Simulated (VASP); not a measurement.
# Which magnetic order does CrCl3 take?, part 4 of 6

Aim: compare collinear orders of CrCl3. The start is a computed cell from the Materials Project.

VASP 6.6.1, plane waves and PAW; the level of theory is named at each step.

Still holding for the runs below: The magnetic state follows from one typed start and may not be the lowest.

So far, largest spin moment in the PAW sphere (μB): step 2 (magnetic order, 8 atoms, start order ferro, PBE, DFT+U, from parallel moments) 3.02; step 3 (magnetic order, 16 atoms, start order antiferro q=(0,1/2,1/2)) 3.01; step 4 (magnetic order, 16 atoms, start order antiferro q=(1/2,1/2,1/2)) 2.99; step 5 (magnetic order, 8 atoms, start order antiferro) 2.99; step 6 (magnetic order, 16 atoms, start order antiferro q=(0,0,1/2)) 3.00.

## (7) Magnetic order, 16 atoms, start order antiferro q=(0,0,1/2) (run 2)

Level of this step: PBE, DFT+U (Cr d 3.5 eV), spin-polarised, from moments of both signs; plane waves and PAW (Cr_pv, Cl) (VASP).

The input, INCAR:

```
SYSTEM = CrCl3
PREC = Normal
ENCUT = 350
EDIFF = 1E-06
NELM = 150
ISMEAR = -1
SIGMA = 0.1
LREAL = .FALSE.
ALGO = Normal
GGA = PE
NBANDS = 84
ISPIN = 2
MAGMOM = 3 -3 3 -3 0 0 0 0 0 0 0 0 0 0 0 0
LDAU = .TRUE.
LDAUTYPE = 2
LDAUL = 2 -1
LDAUU = 3.5 0
LDAUJ = 0 0
LDAUPRINT = 1
LASPH = .TRUE.
LMAXMIX = 4
LORBIT = 11
LWAVE = .FALSE.
LCHARG = .FALSE.
KPAR = 4
AMIX = 0.2
BMIX = 1E-04
AMIX_MAG = 0.8
BMIX_MAG = 1E-04
```

The input, POSCAR:

```
CrCl3
1.0
    2.9980550308      1.7309278791      5.9617363935
   -2.9980550308      1.7309278791      5.9617363935
    0.0000000000     -6.9237115164     11.9234727870
Cr Cl
4 12
Direct
    0.3334694100      0.3334694100      0.1667347050
    0.3334694100      0.3334694100      0.6667347050
    0.6665305900      0.6665305900      0.3332652950
    0.6665305900      0.6665305900      0.8332652950
    0.7189922000      0.0743753200      0.2153270400
    0.7189922000      0.0743753200      0.7153270400
    0.9256246800      0.5693459200      0.1405039000
    0.9256246800      0.5693459200      0.6405039000
    0.0743753200      0.4306540800      0.3594961000
    0.0743753200      0.4306540800      0.8594961000
    0.5693459200      0.2810078000      0.4628123400
    0.5693459200      0.2810078000      0.9628123400
    0.2810078000      0.9256246800      0.2846729600
    0.2810078000      0.9256246800      0.7846729600
    0.4306540800      0.7189922000      0.0371876600
    0.4306540800      0.7189922000      0.5371876600
```

The input, KPOINTS:

```
Automatic mesh
0
Gamma
6 6 3
0 0 0
```

PAW data sets: Cr_pv and Cl (PBE family, release 64).

Started as:

```
$ mpirun -np 4 vasp_std
```

Output:

```text
[banner, memory and clock lines left out]
running    4 mpi-ranks, on    1 nodes
[...]
LDA part: xc-table for (Slater+PW92), standard interpolation
 [... a notice as in an earlier step ...]

 POSCAR, INCAR and KPOINTS ok, starting setup
[...]
entering main loop
       N       E                     dE             d eps       ncg     rms          rms(c)
DAV:   1     0.113339403425E+04    0.11334E+04   -0.54547E+04 21952   0.109E+03
DAV:   2     0.515484636203E+02   -0.10818E+04   -0.10237E+04 22624   0.317E+02
DAV:   3    -0.699316074543E+02   -0.12148E+03   -0.11999E+03 21336   0.112E+02
DAV:   4    -0.731480249011E+02   -0.32164E+01   -0.32098E+01 21320   0.198E+01
[...]
DAV:  16    -0.704489351152E+02    0.62607E-05   -0.32097E-05 20584   0.240E-02    0.251E-02
DAV:  17    -0.704489457184E+02   -0.10603E-04   -0.21212E-05 21596   0.292E-02    0.295E-02
DAV:  18    -0.704489449825E+02    0.73592E-06   -0.56108E-06 17932   0.110E-02
   1 F= -.70448945E+02 E0= -.70448942E+02  d E =-.645989E-05  mag=     0.0000
```

It took 11 min on 4 MPI ranks of AMD EPYC 7R43, shared host; peak memory 4.5 GiB; 43 min of CPU time.

OUTCAR, selected parts (step 7):

```text
  Total        7.1613519      6.9071491      6.5651688     -0.0015380      0.0013057     -0.0198712
  in kB       30.9053032     29.8082736     28.3324344     -0.0066374      0.0056347     -0.0857553
  external PRESSURE =      29.6820038 kB  Pullay stress =       0.0000000 kB

 POSITION                                       TOTAL-FORCE (eV/Angst)
 -----------------------------------------------------------------------------------
      0.00000     -0.00000      5.96417         0.000496      0.007354     -0.008856
      0.00000     -3.46186     11.92591         0.000496      0.007354     -0.008856
      0.00000      0.00000     11.92104        -0.000496     -0.007354      0.008856
      0.00000     -3.46186     17.88278        -0.000496     -0.007354      0.008856
      1.93260     -0.11760      7.29729         0.096022      0.133293      0.267396
      1.93260     -3.57946     13.25903         0.096022      0.133293      0.267396
      1.06814      1.61488     10.58792        -0.086350      0.138708     -0.268099
      1.06814     -1.84698     16.54965        -0.086350      0.138708     -0.268099
     -1.06814     -1.61488      7.29729         0.086350     -0.138708      0.268099
     -1.06814     -5.07673     13.25903         0.086350     -0.138708      0.268099
      0.86445     -1.73248     10.58792         0.185337     -0.005989     -0.290373
      0.86445     -5.19433     16.54965         0.185337     -0.005989     -0.290373
     -1.93260      0.11760     10.58792        -0.096022     -0.133293     -0.267396
     -1.93260     -3.34426     16.54965        -0.096022     -0.133293     -0.267396
     -0.86445      1.73248      7.29729        -0.185337      0.005989      0.290373
     -0.86445     -1.72938     13.25903        -0.185337      0.005989      0.290373
 -----------------------------------------------------------------------------------
    total drift:                               -0.000000      0.000000     -0.000000

  FREE ENERGIE OF THE ION-ELECTRON SYSTEM (eV)
  ---------------------------------------------------
  free  energy   TOTEN  =       -70.4489449825 eV

  energy  without entropy=      -70.4489385226  energy(sigma->0) =      -70.44894175

 magnetization (x)
# of ion       s       p       d       tot
------------------------------------------
    1        0.028   0.031   2.951   3.010
    2       -0.028  -0.031  -2.951  -3.010
    3        0.028   0.031   2.951   3.010
    4       -0.028  -0.031  -2.951  -3.010
    5       -0.001  -0.048   0.000  -0.049
    6        0.001   0.048   0.000   0.049
    7       -0.001  -0.048   0.000  -0.049
    8        0.001   0.048   0.000   0.049
    9       -0.001  -0.048   0.000  -0.049
   10        0.001   0.048   0.000   0.049
   11        0.000   0.000   0.000   0.000
   12       -0.000  -0.000   0.000  -0.000
   13       -0.001  -0.048   0.000  -0.049
[...]
--------------------------------------------------
tot          0.000   0.000   0.000   0.000

[... 2 parts as in an earlier step ...]

[... 1 further part left out ...]
[key lines of the parts left out:]
E-fermi :   2.1964
```

Spin moment in the PAW sphere by atom:

| atom | spin moment in the PAW sphere (μB) |
| --- | --- |
| Cr1 | 3.01 |
| Cr2 | -3.01 |
| Cr3 | 3.01 |
| Cr4 | -3.01 |
| Cl5 | -0.05 |
| Cl6 | 0.05 |
| Cl7 | -0.05 |
| Cl8 | 0.05 |
| Cl9 | -0.05 |
| Cl10 | 0.05 |
| Cl11 | 0.00 |
| Cl12 | 0.00 |
| Cl13 | -0.05 |
| Cl14 | 0.05 |
| Cl15 | 0.00 |
| Cl16 | 0.00 |

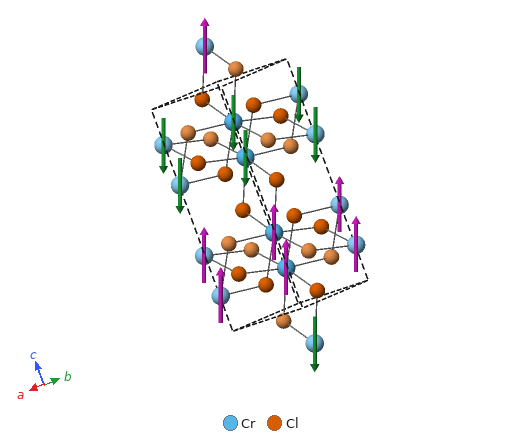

Spin moment in the PAW sphere as arrows, the longest 3.01 μB. Up and down stand for the sign. Arrows give size and sign along the axis of quantisation, drawn up and down the page. The two directions have two colours. Some periodic images of atoms are drawn too.

The largest moment at the end is 3.01 μB, and the moments of the cell sum to 0.00 μB.

## (8) Spin-orbit coupling

This step: PBE, DFT+U (Cr d 3.5 eV), spin-orbit coupling, spin-polarised from a ferromagnetic start; plane waves and PAW (Cr_pv, Cl) (VASP 6.6.1).

System of this step: CrCl3. The structure is trigonal, space group R-3 (No. 148). The conventional cell has a = 5.996 Å, b = 5.996 Å, c = 17.885 Å, α = 90.00°, β = 90.00°, γ = 120.00°. Nearest to Cr lie 6 Cl at 2.35 Å. Nearest to Cl lie 2 Cr at 2.35 Å. Farther neighbours and most contacts between anions are not listed.

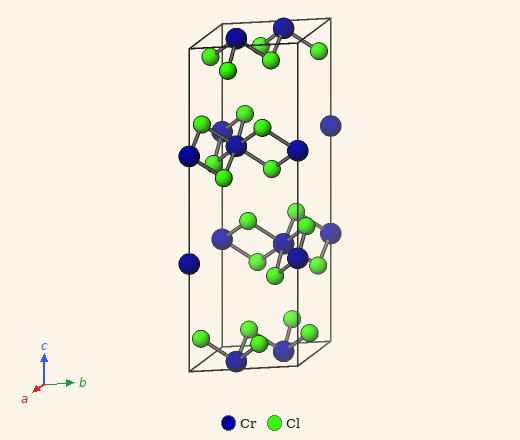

The cell of this step (chromium blue, chlorine green). Bonds to atoms that aren't drawn are left out. Some periodic images of atoms are drawn too.

SAXIS turns the moments; symmetry is off, so that every direction uses the same k-points.

The input, INCAR:

```
SYSTEM = CrCl3
PREC = Normal
ENCUT = 350
EDIFF = 1E-07
NELM = 150
ISMEAR = -1
SIGMA = 0.1
LREAL = .FALSE.
ALGO = Normal
GGA = PE
LNONCOLLINEAR = .TRUE.
MAGMOM = 0 0 3.025 0 0 3.025 0 0 -0.051 0 0 -0.051 0 0 -0.051 0 0 -0.051 0 0 -0.051 0 0 -0.051
NBANDS = 82
GGA_COMPAT = .FALSE.
LASPH = .TRUE.
LSORBIT = .TRUE.
LORBMOM = .TRUE.
ISYM = -1
LDAU = .TRUE.
LDAUTYPE = 2
LDAUL = 2 -1
LDAUU = 3.5 0
LDAUJ = 0 0
LDAUPRINT = 1
LMAXMIX = 4
LORBIT = 11
LWAVE = .FALSE.
LCHARG = .FALSE.
KPAR = 4
AMIX = 0.2
BMIX = 1E-04
AMIX_MAG = 0.8
BMIX_MAG = 1E-04
SAXIS = 0 -0 -1
ISIF = 0
```

The input, POSCAR:

```
CrCl3
1.0
    2.9980550308      1.7309278791      5.9617363935
   -2.9980550308      1.7309278791      5.9617363935
    0.0000000000     -3.4618557582      5.9617363935
Cr Cl
2 6
Direct
    0.3334694100      0.3334694100      0.3334694100
    0.6665305900      0.6665305900      0.6665305900
    0.7189922000      0.0743753200      0.4306540800
    0.9256246800      0.5693459200      0.2810078000
    0.0743753200      0.4306540800      0.7189922000
    0.5693459200      0.2810078000      0.9256246800
    0.2810078000      0.9256246800      0.5693459200
    0.4306540800      0.7189922000      0.0743753200
```

The input, KPOINTS:

```
Automatic mesh
0
Gamma
4 4 4
0 0 0
```

Started as:

```
$ mpirun -np 4 vasp_ncl
```

Output:

```text
[... set-up lines as in an earlier step ...]
 entering main loop
       N       E                     dE             d eps       ncg     rms          rms(c)
DAV:   1     0.571368636168E+03    0.57137E+03   -0.27395E+04 12296   0.112E+03
DAV:   2     0.268137428154E+02   -0.54455E+03   -0.51693E+03 12830   0.323E+02
DAV:   3    -0.349306980367E+02   -0.61744E+02   -0.60988E+02 11952   0.115E+02
DAV:   4    -0.365944903430E+02   -0.16638E+01   -0.16610E+01 11784   0.202E+01
DAV:   5    -0.366456496794E+02   -0.51159E-01   -0.51144E-01 13822   0.355E+00    0.205E+01
DAV:   6    -0.347687111371E+02    0.18769E+01   -0.15787E+01 13282   0.281E+01    0.136E+01
DAV:   7    -0.350943584674E+02   -0.32565E+00   -0.17771E+00 12640   0.848E+00    0.109E+01
DAV:   8    -0.351894028418E+02   -0.95044E-01   -0.57440E-01 11800   0.476E+00    0.651E+00
DAV:   9    -0.352528611330E+02   -0.63458E-01   -0.29233E-01 12958   0.637E+00    0.382E+00
DAV:  10    -0.352721401502E+02   -0.19279E-01   -0.10691E-01 11664   0.359E+00    0.759E-01
DAV:  11    -0.352696783425E+02    0.24618E-02   -0.34199E-02 10752   0.990E-01    0.617E-01
DAV:  12    -0.352686684872E+02    0.10099E-02   -0.31325E-02 10764   0.875E-01    0.474E-01
DAV:  13    -0.352682495294E+02    0.41896E-03   -0.21014E-02 10752   0.705E-01    0.363E-01
DAV:  14    -0.352684700238E+02   -0.22049E-03   -0.20781E-02 10752   0.717E-01    0.293E-01
DAV:  15    -0.352678517772E+02    0.61825E-03   -0.13192E-02 10752   0.610E-01    0.188E-01
DAV:  16    -0.352678370253E+02    0.14752E-04   -0.10696E-02 10752   0.555E-01    0.177E-01
DAV:  17    -0.352677578746E+02    0.79151E-04   -0.59841E-03 10752   0.414E-01    0.113E-01
DAV:  18    -0.352676806524E+02    0.77222E-04   -0.71969E-03 10752   0.439E-01    0.870E-02
DAV:  19    -0.352676287646E+02    0.51888E-04   -0.46614E-03 10752   0.373E-01    0.826E-02
DAV:  20    -0.352676453946E+02   -0.16630E-04   -0.41923E-03 10752   0.343E-01    0.723E-02
DAV:  21    -0.352675463997E+02    0.98995E-04   -0.19022E-03 10752   0.245E-01    0.439E-02
DAV:  22    -0.352675915951E+02   -0.45195E-04   -0.27154E-03 10752   0.280E-01    0.585E-02
DAV:  23    -0.352675856337E+02    0.59614E-05   -0.23260E-03 10752   0.269E-01    0.614E-02
DAV:  24    -0.352675209955E+02    0.64638E-04   -0.16811E-03 10752   0.230E-01    0.425E-02
DAV:  25    -0.352675057668E+02    0.15229E-04   -0.11052E-03 10752   0.187E-01    0.352E-02
DAV:  26    -0.352675015174E+02    0.42494E-05   -0.80384E-04 10752   0.165E-01    0.312E-02
DAV:  27    -0.352674909477E+02    0.10570E-04   -0.63424E-04 10744   0.147E-01    0.282E-02
DAV:  28    -0.352674871437E+02    0.38039E-05   -0.45849E-04 10708   0.128E-01    0.280E-02
DAV:  29    -0.352674850332E+02    0.21105E-05   -0.31425E-04 10664   0.106E-01    0.220E-02
DAV:  30    -0.352674915377E+02   -0.65045E-05   -0.43124E-04 10644   0.118E-01    0.261E-02
[...]
DAV:  50    -0.352674727983E+02    0.43869E-07   -0.53569E-06  9862   0.144E-02    0.356E-03
DAV:  51    -0.352674727280E+02    0.70294E-07   -0.46707E-06  9862   0.134E-02    0.232E-03
DAV:  52    -0.352674727412E+02   -0.13199E-07   -0.42968E-06  9862   0.128E-02    0.365E-03
DAV:  53    -0.352674726973E+02    0.43870E-07   -0.42364E-06  9862   0.124E-02    0.228E-03
DAV:  54    -0.352674726671E+02    0.30160E-07   -0.32716E-06  9862   0.112E-02    0.285E-03
DAV:  55    -0.352674726433E+02    0.23841E-07   -0.22166E-06  9862   0.927E-03    0.171E-03
DAV:  56    -0.352674726894E+02   -0.46090E-07   -0.19208E-06  9862   0.843E-03    0.242E-03
DAV:  57    -0.352674726706E+02    0.18774E-07   -0.18776E-06  9862   0.817E-03    0.141E-03
DAV:  58    -0.352674726781E+02   -0.74988E-08   -0.14690E-06  9862   0.728E-03    0.176E-03
DAV:  59    -0.352674726764E+02    0.16762E-08   -0.14470E-06  9862   0.722E-03    0.170E-03
DAV:  60    -0.352674726545E+02    0.21927E-07   -0.12300E-06  9862   0.672E-03    0.178E-03
DAV:  61    -0.352674726262E+02    0.28268E-07   -0.74594E-07  9502   0.544E-03
   1 F= -.35267473E+02 E0= -.35267470E+02  d E =-.453895E-05  mag=    -0.0000    -0.0001     5.9990
```

It took 18 min on 4 MPI ranks; peak memory 3.5 GiB.

[end of part 4 of 6]

[Lines on the potential files, build, host, timing and source positions are cut from VASP's logs without a mark.]

[Logs are printed without paths, hosts, clocks, repeated set-up lines and the standing remarks that a program may print on its own settings, such as how far it seeks lower states.]

[Hosts, paths, dates, database ids (printed as entryN), source tags and the programs' standing remarks are cut or masked in the printed files.]

[Runs that stopped without an error message from VASP are left out.]

[In band tables of VASP the shares of atoms and orbitals are scaled to a sum of 1 inside the atoms' spheres.]
